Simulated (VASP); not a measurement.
# Zone-centre vibrations of Mg₂Ge

Mg₂Ge in the cubic space group Fm3̄m; a = 6.357 Å. Zone-centre modes computed with PBEsol in VASP (12 × 12 × 12 k-points), at the computed lattice constants. Each line is drawn with a width of 8 cm⁻¹, chosen for the plot; the lines are those of transverse modes, and the longitudinal ones of polar modes lie higher.

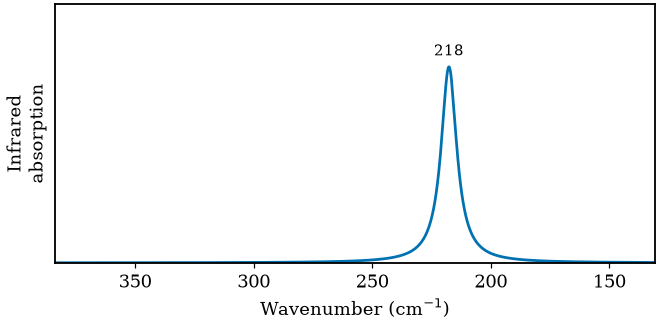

Of the 9 modes at the zone centre three are acoustic. The other 6 lie at two frequencies. Only the mode at 217.7 cm⁻¹ shows in the infrared spectrum.

```
frequency (cm⁻¹)  modes  infrared (strongest = 100)
           217.7      3                         100
           256.3      3                           0
```

The run (VASP, DFPT phonons and dielectric response, PBEsol, Mg2Ge, 3 atoms, k-mesh 12×12×12, cutoff 500 eV) took 5.1 min on 4 MPI ranks of AMD EPYC 7R43 (Zen 3), shared host.
